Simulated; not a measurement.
**GaNHO (doublet): from a generated start to a stationary point**

Aim: relax a generated start of GaNHO (doublet) and see which bonds hold.

The runs use an electronic-structure code, Gaussian basis; UKS PBE0/def2-TZVP.

### 1 Where the work starts

4 atoms, charge 0, spin multiplicity 2.

Atoms are counted from 1 here; the program's logs count them from 0.

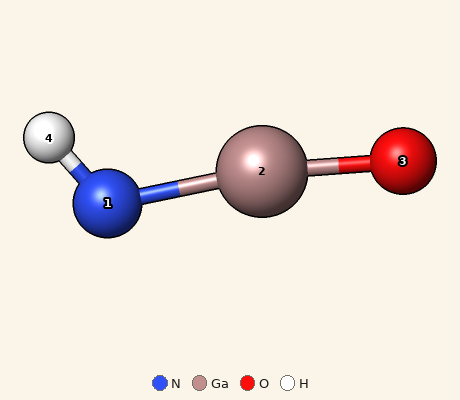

Start geometry, drawn with nitrogen blue, gallium pink, oxygen red, hydrogen white; atoms are numbered from 1 in the order of the file.

As a file:

```
N    -1.1768    0.2452    0.0269
Ga    0.5406   -0.3700    0.0195
O     1.9919   -1.1185    0.0180
H    -1.3557    1.2433   -0.0644
```

The start was built by rule and, where that kept it together, relaxed with GFN2-xTB. Sticks and bond lists go by distance. No spin-orbit coupling is included. 

### 2 Relaxation

in.yaml reads:

```yaml
crystal:
  periodic: [false, false, false]
  atoms:
    - {symbol: N, position_ang: [-1.176766, 0.245246, 0.026946]}
    - {symbol: Ga, position_ang: [0.540564, -0.370023, 0.019517]}
    - {symbol: O, position_ang: [1.991896, -1.118483, 0.017982]}
    - {symbol: H, position_ang: [-1.355694, 1.243260, -0.064444]}
basis:
  gaussian: {orbitals: def2-TZVP}
magnetization: {spin_polarized: true, initial_magnetization: 1}
hamiltonian: {xc: pbe0}
relax: {f_tol: 0.004, max_steps: 80}
```

On the command line:

```console
> dft run in.yaml --threads 1 --pin off --events-out ev --progress --plain --max-ram 2176MiB
```

Standard output:

```text
Functional definition: PBE0
  name "PBE0"
  cite "Adamo & Barone, J. Chem. Phys. 110, 6158 (1999) doi:10.1063/1.478522"
  cite "Perdew, Burke & Ernzerhof, Phys. Rev. Lett. 77, 3865 (1996) doi:10.1103/PhysRevLett.77.3865"
  parent pbe
  parameter a = 0.25
  parameter kappa = 0.804
  parameter beta = 0.06672455060314922
  exchange = (1 - a)*pbe_x(kappa = kappa, mu = beta*pi^2/3) + a*exact_x
  correlation = pbe_c(beta = beta)
763 factors; their error is unknown
mean field evaluation 1: about -55907.1752 eV, gradient 5.7e1 eV
mean field evaluation 2: about -55781.3536 eV, gradient 1.4e2 eV
mean field evaluation 4: about -55918.5655 eV, gradient 1.2e1 eV
mean field evaluation 8: about -55919.1490 eV, gradient 3.4e-1 eV
mean field evaluation 16: about -55919.3400 eV, gradient 1.1e-3 eV
mean field -55919.33998473 eV, -2054.9978409487 hartree, gradient 4.8e-5 eV, S^2 0.763008; 2 other end points of the search recorded, 0 dependent functions left out
the calculation of the forces begins
reference -55919.34000893 eV, -2054.9978418382 hartree; 24, 23 occupied and 92, 93 virtual orbitals, 763 factors
relax step   1: F+E_penalty+E_count = -55919.33998473 eV  Δ(F+E_penalty+E_count) = +0.000e0 eV  max|allowed force component| = 7.089e-1 eV/Å  Δτ_max = 0.0000 Å  (67 SCF iters, accepted)
these checks for a lower state are left out or cut short: starts, cluster_reference, orbital_swaps, neighbouring_geometries, increment
763 factors; their error is unknown
mean field evaluation 32: about -55919.1696 eV, gradient 1.6e-2 eV
mean field -55919.36055217 eV, -2054.9985967883 hartree, gradient 2.2e-5 eV, S^2 0.764369; 0 other end points of the search recorded, 0 dependent functions left out
the calculation of the forces begins
reference -55919.36057635 eV, -2054.9985976768 hartree; 24, 23 occupied and 92, 93 virtual orbitals, 763 factors
relax step   2: F+E_penalty+E_count = -55919.36055217 eV  Δ(F+E_penalty+E_count) = -2.057e-2 eV  max|allowed force component| = 2.387e-1 eV/Å  Δτ_max = 0.0376 Å  (49 SCF iters, accepted)
these checks for a lower state are left out or cut short: starts, cluster_reference, orbital_swaps, neighbouring_geometries, increment
763 factors; their error is unknown
mean field -55919.37004587 eV, -2054.9989456754 hartree, gradient 2.5e-5 eV, S^2 0.765403; 0 other end points of the search recorded, 0 dependent functions left out
the calculation of the forces begins
reference -55919.37007003 eV, -2054.9989465634 hartree; 24, 23 occupied and 92, 93 virtual orbitals, 763 factors
relax step   3: F+E_penalty+E_count = -55919.37004587 eV  Δ(F+E_penalty+E_count) = -9.494e-3 eV  max|allowed force component| = 1.402e-1 eV/Å  Δτ_max = 0.0592 Å  (48 SCF iters, accepted)
these checks for a lower state are left out or cut short: starts, cluster_reference, orbital_swaps, neighbouring_geometries, increment
763 factors; their error is unknown
mean field -55919.37059356 eV, -2054.9989658026 hartree, gradient 2.4e-5 eV, S^2 0.764994; 0 other end points of the search recorded, 0 dependent functions left out
the calculation of the forces begins
reference -55919.37061771 eV, -2054.9989666902 hartree; 24, 23 occupied and 92, 93 virtual orbitals, 763 factors
relax step   4: F+E_penalty+E_count = -55919.37059356 eV  Δ(F+E_penalty+E_count) = -5.477e-4 eV  max|allowed force component| = 5.925e-2 eV/Å  Δτ_max = 0.0048 Å  (45 SCF iters, accepted)
these checks for a lower state are left out or cut short: starts, cluster_reference, orbital_swaps, neighbouring_geometries, increment
763 factors; their error is unknown
mean field -55919.37068987 eV, -2054.9989693418 hartree, gradient 2.1e-5 eV, S^2 0.764667; 0 other end points of the search recorded, 0 dependent functions left out
the calculation of the forces begins
reference -55919.37071401 eV, -2054.9989702291 hartree; 24, 23 occupied and 92, 93 virtual orbitals, 763 factors
relax step   5: F+E_penalty+E_count = -55919.37068987 eV  Δ(F+E_penalty+E_count) = -9.631e-5 eV  max|allowed force component| = 1.861e-2 eV/Å  Δτ_max = 0.0034 Å  (47 SCF iters, accepted)
these checks for a lower state are left out or cut short: starts, cluster_reference, orbital_swaps, neighbouring_geometries, increment
763 factors; their error is unknown
mean field -55919.37069450 eV, -2054.9989695122 hartree, gradient 6.2e-5 eV, S^2 0.764704; 0 other end points of the search recorded, 0 dependent functions left out
the calculation of the forces begins
reference -55919.37071865 eV, -2054.9989703995 hartree; 24, 23 occupied and 92, 93 virtual orbitals, 763 factors
relax step   6: F+E_penalty+E_count = -55919.37069450 eV  Δ(F+E_penalty+E_count) = -4.635e-6 eV  max|allowed force component| = 1.094e-3 eV/Å  Δτ_max = 0.0005 Å  (32 SCF iters, accepted)
763 factors; their error is unknown
mean field evaluation 64: about -55919.3707 eV, gradient 6.2e-5 eV
mean field evaluation 96: about -55919.1965 eV, gradient 4.4e0 eV
mean field -55919.37069450 eV, -2054.9989695122 hartree, gradient 6.2e-5 eV, S^2 0.764704; 5 other end points of the search recorded, 0 dependent functions left out
the calculation of the forces begins
reference -55919.37071865 eV, -2054.9989703995 hartree; 24, 23 occupied and 92, 93 virtual orbitals, 763 factors
Total energy: -55919.37071865 eV, -2054.9989703995 hartree
Atom 0 at    -1.227289     0.216566     0.034501 Å, force     0.001094    -0.000210    -0.000041 eV/Å
Atom 1 at     0.494834    -0.382773     0.016019 Å, force    -0.000057    -0.000543     0.000083 eV/Å
Atom 2 at     1.989706    -1.071146     0.017029 Å, force    -0.000988     0.000681    -0.000037 eV/Å
Atom 3 at    -1.257251     1.237353    -0.067548 Å, force    -0.000049     0.000072    -0.000006 eV/Å
Dipole moment:    -0.620307     0.588665    -0.031125 e Å
```

Wall time 37 s (1 thread of Intel Xeon Platinum 8488C, shared host); peak memory 0.26 GiB.

The steps of the relaxation:

```csv
step,energy from step 1 (eV),largest force component (eV/Å)
1,0.0000,0.7089
2,-0.0206,0.2387
3,-0.0301,0.1402
4,-0.0306,0.0592
5,-0.0307,0.0186
6,-0.0307,0.0011
```

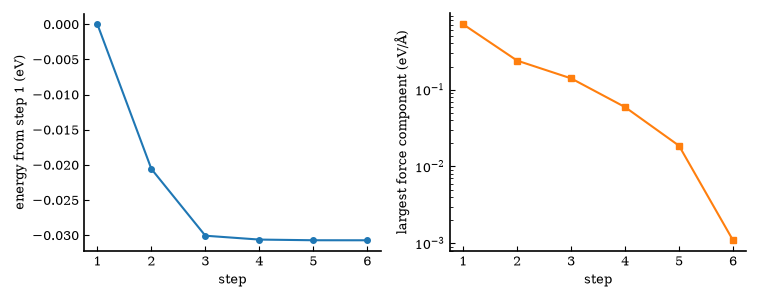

Energy and largest force along the relaxation.

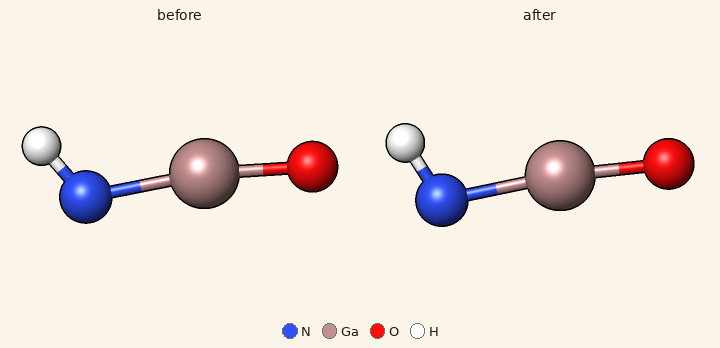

The geometry before (left) and after (right).

Bonds that changed most:

```csv
bond,before (Å),after (Å),change (Å)
Ga2–O3,1.633,1.646,+0.013
N1–H4,1.018,1.026,+0.008
N1–Ga2,1.824,1.824,-0.001
```

Mulliken charges at the end point, from the report:

```csv
atom,value (e)
N1,-0.31
Ga2,0.50
O3,-0.43
H4,0.24
```

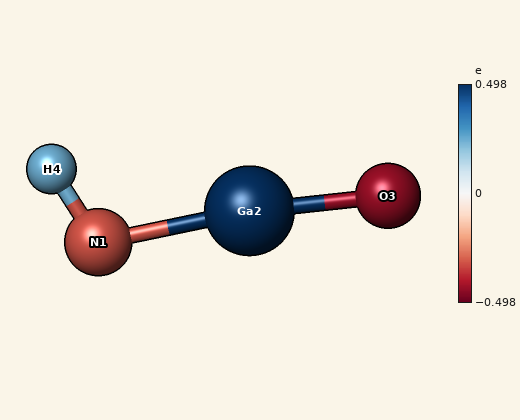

Mulliken charges at the end point, from the report, as colours on the atoms.

At the end: Bond lengths: N1–Ga2 1.824 Å, N1–H4 1.026 Å, Ga2–O3 1.646 Å. Angles: Ga2–N1–H4 110.7°, N1–Ga2–O3 174.4°.

### 3 Results

| quantity | value |
| --- | --- |
| steps | 6 |
| energy gained | 0.031 eV |
| shift from the start (rms) | 0.066 Å |
| total energy | -55919.3707 eV |
| dipole moment | 4.11 D |
| ⟨S²⟩ | 0.765 |

The bonds of the start are those of the end. Ga2–O3 went from 1.633 to 1.646 Å. No vibrations were run, so this is a stationary point, not a proven minimum, and this spin need not be the ground state's.
